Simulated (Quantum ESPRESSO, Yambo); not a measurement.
# A GW chain in Yambo: BN (Fmm2), part 3 of 3

How does a plane-wave GW calculation on BN (Fmm2) run from the first input to the gap?

Quantum ESPRESSO 7.5 and Yambo 5.3.0; LDA and many-body steps on it, plane waves. Known limits of the many-body steps: not at the basis limit; coarse k mesh.

So far. Step 3 (Bands along the symmetry lines): The gap is 3.609 eV, −0.124 eV from the run before at this level. Step 4 (Empty states on the mesh, 6×6×6 mesh, 227 bands): On this mesh the gap is 3.680 eV.

### 6. Screening and self-energy, 6×6×6 mesh, 227 bands, screening to 353.7 eV

G0W0 replaces the xc potential by the self-energy, built once from these orbitals. Only a window of levels is corrected, while the sums run over the empty bands that the input names.

This step: G0W0 on LDA, plane waves, norm-conserving pseudopotentials.

File gw3.in:

```
HF_and_locXC
gw0
dyson
ppa
em1d
rim_cut
RandQpts= 1000000
RandGvec= 1 RL
EXXRLvcs= 72 Ry
VXCRLvcs= 288 Ry
Chimod= "HARTREE"
% BndsRnXp
 1 | 227 |
%
NGsBlkXp= 26 Ry
% LongDrXp
 1 | 1 | 1 |
%
% GbndRnge
 1 | 227 |
%
DysSolver= "n"
ExtendOut
PPAPntXp= 27.21138 eV
% QPkrange
 45 | 45 | 3 | 6 |
 13 | 13 | 3 | 6 |
 10 | 10 | 3 | 6 |
 1 | 1 | 3 | 6 |
%
```

Started as:

```console
> OMP_NUM_THREADS=1 mpirun -n 4 yambo -F gw3.in -J gw3 -C gw3 > gw3.log
```

The log of the run:

```text
 Yambo, version 5.3.0

 [02] CORE Variables Setup
 =========================

  [... cell, symmetries and grids as in the set-up ...]

  [02.05] Energies & Occupations
  ==============================

  [X] === General ===
  [X] Electronic Temperature                        :  0.000000  0.000000 [eV K]
  [X] Bosonic    Temperature                        :  0.000000  0.000000 [eV K]
  [X] Finite Temperature mode                       : no
  [X] El. density                                   :  0.42210E+24 [cm-3]
  [X] Fermi Level                                   :  4.034550 [eV]

  [X] === Gaps and Widths ===
  [X] Conduction Band Min                           :  3.680383 [eV]
  [X] Valence Band Max                              :  0.000000 [eV]
  [X] Filled Bands                                  :   4
  [X] Empty Bands                                   :    5  227
  [X] Direct Gap                                    :  4.442459 [eV]
  [X] Direct Gap localized at k                     :  10
  [X] Indirect Gap                                  :  3.680383 [eV]
  [X] Indirect Gap between kpts                     :   45   13
  [X] Last valence band width                       :  4.042802 [eV]
  [X] 1st conduction band width                     :  5.561481 [eV]

 [03] Transferred momenta grid and indexing
 ==========================================

 IBZ Q-points                                      :   46
 BZ  Q-points                                      :  216

 K/Q-points units:
 rlu = crystal or reduced units; cc = cartesian coordinates; iku = interal k-units

 Q [ 1]         [rlu]:  0.000000  0.000000  0.000000
 Q [ 2]         [rlu]: -0.82778E-16 -0.27266E-16  0.16667
 Q [ 3]         [rlu]: -0.12939E-15 -0.46124E-16  0.33333
 Q [ 4]         [rlu]:  0.66247E-16  0.10736E-16 -0.50000
 Q [ 5]         [rlu]: -0.51873E-16  0.16667      0.16667
 Q [ 6]         [rlu]: -0.11600E-15  0.16667      0.33333
 Q [ 7]         [rlu]:  0.75432E-16  0.16667     -0.50000
 Q [ 8]         [rlu]:  0.11082E-15  0.16667     -0.33333
 Q [ 9]         [rlu]:  0.73880E-16  0.16667     -0.16667
 Q [10]         [rlu]: -0.11772E-15  0.33333      0.33333
     [... 34 further rows ...]
 Q [45]         [rlu]:  0.500000  0.333333 -0.166667
 Q [46]         [rlu]: -0.50000     -0.50000     -0.21554E-16

 [04] Coloumb potential Random Integration (RIM)
 ===============================================

  [04.01] RIM initialization
  ==========================

  * Diagonal components only detected *

  8 x (sBL volume)        :  0.071831 [a.u.]
  sBZ random points       :  1000000
  Points outside the sBZ  :   7991667
  RL volume               :  1.939426 [a.u.]
  Integrated volume       :  1.941448 [a.u.]

  [04.02] RIM integrals
  =====================

  Gamma point sphere radius             :  0.075403 [a.u.]
  Points outside the sphere             :   799626
  [Int_sBZ(q=0) 1/q^2]*(Vol_sBZ)^(-1/3) =:  7.572149
                                 should be <:  7.795600

  Summary of Coulomb integrals for non-metallic bands |Q|[au] RIM/Bare

  Q [1] 0.100000E-4 0.971336 * Q [14] 0.158542 0.868248
  Q [19] 0.255831 1.116805 * Q [2] 0.267679 1.099636
  Q [9] 0.300973 1.053053 * Q [32] 0.317083 0.967442
  Q [15] 0.349174 1.022031 * Q [31] 0.407420 1.006907
  Q [5] 0.442744 1.040188 * Q [23] 0.450056 1.035930
  Q [20] 0.470274 1.029907 * Q [33] 0.471661 1.000445
  Q [43] 0.475625 0.986110 * Q [8] 0.502814 1.020676
  Q [18] 0.511343 1.029616 * Q [38] 0.511662 1.028618
  Q [3] 0.535357 1.023887 * Q [26] 0.535662 1.022984
  Q [42] 0.540063 0.998024 * Q [35] 0.544577 1.014052
[...]
Q [36] 0.783907 1.008714 * Q [11] 0.784322 1.008315
  Q [4] 0.803036 1.010946 * Q [27] 0.827067 1.006617
  Q [28] 0.830414 1.009136 * Q [10] 0.885489 1.010488
  Q [45] 0.886040 1.010185 * Q [24] 0.899570 1.009800
  Q [39] 0.900113 1.009487 * Q [13] 0.902920 1.006272

 [05] Dipoles
 ============

  [05.01] Setup: observables and procedures
  =========================================

 [06] Dynamic Dielectric Matrix (PPA)
 ====================================

 [WR./gw3//ndb.pp]---------------------------------------------------------------
  Brillouin Zone Q/K grids (IBZ/BZ)                :   46  216   46  216
  RL vectors                                       :  1979 [WF]
  Coulomb cutoff potential                         : none
  Electronic Temperature                           :  0.000000 [K]
  Bosonic    Temperature                           :  0.000000 [K]
  PPA    diel. fun.  energies                      : Slater exchange(X)+Perdew & Wang(C)
  wavefunctions                                    : Slater exchange(X)+Perdew & Wang(C)
  Global Gauge                                     : length
  X matrix size                                    :  295
  X band range                                     :    1  227
  X e/h energy range                               : -1.000000 -1.000000 [eV]
  X Time ordering                                  : R
  X Hxc Kernel                                     : HARTREE
  X Drude frequency                                :  0.000000  0.000000
  X poles                                          :  100.0000 [o/o]
  RL vectors in the sum                            :  1979
  [r,Vnl] included                                 : yes
  Field direction                                  :  0.577350E-5  0.577350E-5  0.577350E-5
  BZ energy Double Grid                            : no
  BZ energy DbGd points                            : 0
  BZ Q point size factor                           : -1.000000
  X Optical Averaged directions                    : none

 [07] Local Exchange-Correlation + Non-Local Fock
 ================================================

 [VXC] Plane waves :  10505
 [EXS] Plane waves :  1309

 QP @ state[ 1 ] K range:  1  1
 QP @ state[ 1 ] b range:   3   6
 QP @ state[ 2 ] K range:  10  10
 QP @ state[ 2 ] b range:   3   6
 QP @ state[ 3 ] K range:  13  13
 QP @ state[ 3 ] b range:   3   6
 QP @ state[ 4 ] K range:   45   45
 QP @ state[ 4 ] b range:   3   6

 [xc] Functional : Slater exchange(X)+Perdew & Wang(C)
 [xc] LIBXC used to calculate xc functional
  PP Number of Atomic Species                      :  2
  NLCC RL compoments                               :  10505
  PP Number of Atomic Species                      :  2
  NLCC RL compoments                               :  10505

 [xc] E_xc :  -3.636132 [Ha]
      E_xc :  -7.272263 [Ry]

  Local XC kind (lXC) : Slater exchange(X)+Perdew & Wang(C)
  Non-Local XC kind (nlXC) : Hartree-Fock

  Corrections @ K [1] :  [eV]
 <3|nlXC|3> = -22.62063  0.75123E-17 <3|lXC|3> = -18.18891  0.000000
 <4|nlXC|4> = -22.65896  0.22292E-16 <4|lXC|4> = -18.20675  0.18882E-15
 <5|nlXC|5> = -4.060882 -0.25491E-17 <5|lXC|5> = -8.586310  0.000000
 <6|nlXC|6> = -7.387177 -0.41905E-18 <6|lXC|6> = -14.33156 -0.18882E-15

  Corrections @ K [10] :  [eV]
 <3|nlXC|3> = -22.63124  0.68589E-17 <3|lXC|3> = -15.99922 -0.47204E-16
 <4|nlXC|4> = -19.47780 -0.15530E-16 <4|lXC|4> = -16.22678 -0.56645E-15
 <5|nlXC|5> = -5.691173 -0.24214E-17 <5|lXC|5> = -10.98926  0.94408E-16
 <6|nlXC|6> = -3.089108  0.93984E-18 <6|lXC|6> = -8.593375 -0.11801E-15

  Corrections @ K [13] :  [eV]
 <3|nlXC|3> = -22.59016 -0.12570E-17 <3|lXC|3> = -17.23468  0.000000
 <4|nlXC|4> = -18.60020  0.10699E-16 <4|lXC|4> = -14.92000 -0.18882E-15
 <5|nlXC|5> = -5.838720 -0.30056E-17 <5|lXC|5> = -10.67878  0.14161E-15
 <6|nlXC|6> = -6.900155  0.61818E-18 <6|lXC|6> = -13.19671 -0.94408E-16

  Corrections @ K [45] :  [eV]
 <3|nlXC|3> = -22.55979 -0.11271E-16 <3|lXC|3> = -15.91589  0.000000
 <4|nlXC|4> = -19.69606 -0.18576E-16 <4|lXC|4> = -16.53119 -0.18882E-15
 <5|nlXC|5> = -5.813975 -0.50474E-17 <5|lXC|5> = -11.38521  0.000000
 <6|nlXC|6> = -4.814170  0.11514E-18 <6|lXC|6> = -11.26791 -0.47204E-16

 [08] Dyson equation: Newton solver
 ==================================

  [08.01] G0W0 (W PPA)
  ====================

  [  GW  ] Bands range     :    1  227
  [GW/PPA] G damping       :  0.100000 [eV]

  QP @ state[ 1 ] K range:  1  1
  QP @ state[ 1 ] b range:   3   6
  QP @ state[ 2 ] K range:  10  10
  QP @ state[ 2 ] b range:   3   6
  QP @ state[ 3 ] K range:  13  13
  QP @ state[ 3 ] b range:   3   6
  QP @ state[ 4 ] K range:   45   45
  QP @ state[ 4 ] b range:   3   6

   Sc/G bands                                       :    1  227
   Sc/G damping                                     :  0.100000 ev
   Sc bands terminator                              : no
   Sx RL components                                 :  1309

   QP @ state[ 1 ] K range                          :  1  1
   QP @ state[ 1 ] b range                          :   3   6
   QP @ state[ 2 ] K range                          :  10  10
   QP @ state[ 2 ] b range                          :   3   6
   QP @ state[ 3 ] K range                          :  13  13
   QP @ state[ 3 ] b range                          :   3   6
   QP @ state[ 4 ] K range                          :   45   45
   QP @ state[ 4 ] b range                          :   3   6
   GF energies kind                                 : Slater exchange(X)+Perdew & Wang(C)
   GF WF`s kind                                     : Slater exchange(X)+Perdew & Wang(C)
   Xs energies kind                                 : Slater exchange(X)+Perdew & Wang(C)
   Xs WF`s kind                                     : Slater exchange(X)+Perdew & Wang(C)

 [11] Game Over & Game summary
```

This step gave:

```yaml
g0w0_gap_on_the_mesh: 5.482 eV
starting_gap_on_the_mesh: 3.680 eV
k_of_the_valence_top: -0.5, 0.3333, -0.1667
k_of_the_conduction_bottom: 0, -0.5, -0.5
least_direct_g0w0_gap_on_the_computed_points: 6.334 eV
z_at_the_valence_top: 0.8077
z_at_the_conduction_bottom: 0.8429
```

The gap on the mesh goes from 3.68 eV to 5.48 eV, a correction of +1.80 eV. The start differs from the 3.73 eV found before because the two sample other k points.

Limits: finite bands, cutoff and mesh; coarse k mesh. v1 is the top filled band, c1 the lowest empty one. Levels before and after the correction, in eV, zero at the valence-band top of each column:

|  | conduction bottom | valence top |
| --- | --- | --- |
| Kohn-Sham | 3.68 | 0.00 |
| G0W0 | 5.48 | 0.00 |

|  | level | energy (eV) |
| --- | --- | --- |
| Kohn-Sham | (0 -0.5 -0.5) v2 | -4.289 |
| Kohn-Sham | (0 -0.5 -0.5) v1 | -1.490 |
| Kohn-Sham | (0 -0.5 -0.5) c1 | 3.680 |
| Kohn-Sham | (0 -0.5 -0.5) c2 | 9.967 |
| Kohn-Sham | (-0.5 0.333 -0.167) v2 | -7.203 |
| Kohn-Sham | (-0.5 0.333 -0.167) v1 | 0.000 |
| Kohn-Sham | (-0.5 0.333 -0.167) c1 | 4.796 |
| Kohn-Sham | (-0.5 0.333 -0.167) c2 | 12.491 |
| G0W0 | (0 -0.5 -0.5) v2 | -4.913 |
| G0W0 | (0 -0.5 -0.5) v1 | -1.693 |
| G0W0 | (0 -0.5 -0.5) c1 | 5.482 |
| G0W0 | (0 -0.5 -0.5) c2 | 12.026 |
| G0W0 | (-0.5 0.333 -0.167) v2 | -8.272 |
| G0W0 | (-0.5 0.333 -0.167) v1 | 0.000 |
| G0W0 | (-0.5 0.333 -0.167) c1 | 6.708 |
| G0W0 | (-0.5 0.333 -0.167) c2 | 14.611 |

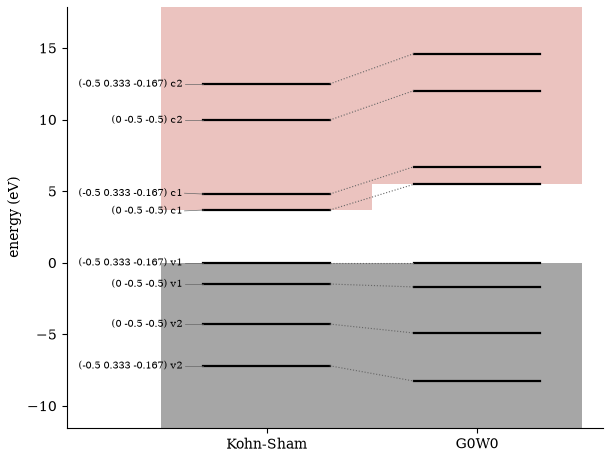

Levels before and after the correction. Shaded: valence and conduction bands.

### 7. Where the time went

Times are wall times on the hardware named with each run, good to a factor of about two.

```
                          step    time  memory (GiB)
                  ground state   9.4 s          0.21
bands along the symmetry lines   2.4 s          0.17
      empty states on the mesh    46 s           0.3
```

### 8. Results

```json
{"LDA gap": "3.61 eV, indirect", "G0W0 gap on the mesh": "5.48 eV", "G0W0 gap over the zone (rigid shift)": "5.41 eV", "GW settings": "6×6×6 mesh, 227 bands, screening to 353.7 eV, Godby-Needs plasmon pole", "known limits": "not at the basis limit; coarse k mesh"}
```

In words: G0W0 moves the gap on the mesh from 3.68 eV to 5.48 eV (+1.80 eV), with Z of 0.81 and 0.84 at the edges. The mesh misses the band edges by 0.07 eV in all; a rigid shift gives 5.41 eV for the zone. The dearest step here is «screening and self-energy». Bands and cutoff are finite, so the gap is not at the basis limit. The miss can reach some tenths of an eV and take either sign; the mesh is an error of its own. A denser mesh or path gives a starting gap of 3.61 eV: the GW mesh misses a band edge, so its gaps are not the fundamental one. The 6×6×6 mesh is coarse for this cell, which bears on the long-range parts of exchange and screening.

[Paths, hosts, dates, memory and timing lines, banners, echoed tables and standing remarks are left out of the program output.]

[Logs are printed without paths, hosts, clocks, repeated set-up lines and the standing remarks that a program may print on its own settings, such as how far it seeks lower states.]

[Runs of the session that timed out or met a known fault of the program may be left out.]

[Hosts, paths, dates, database ids (printed as entryN), source tags and the programs' standing remarks are cut or masked in the printed files.]
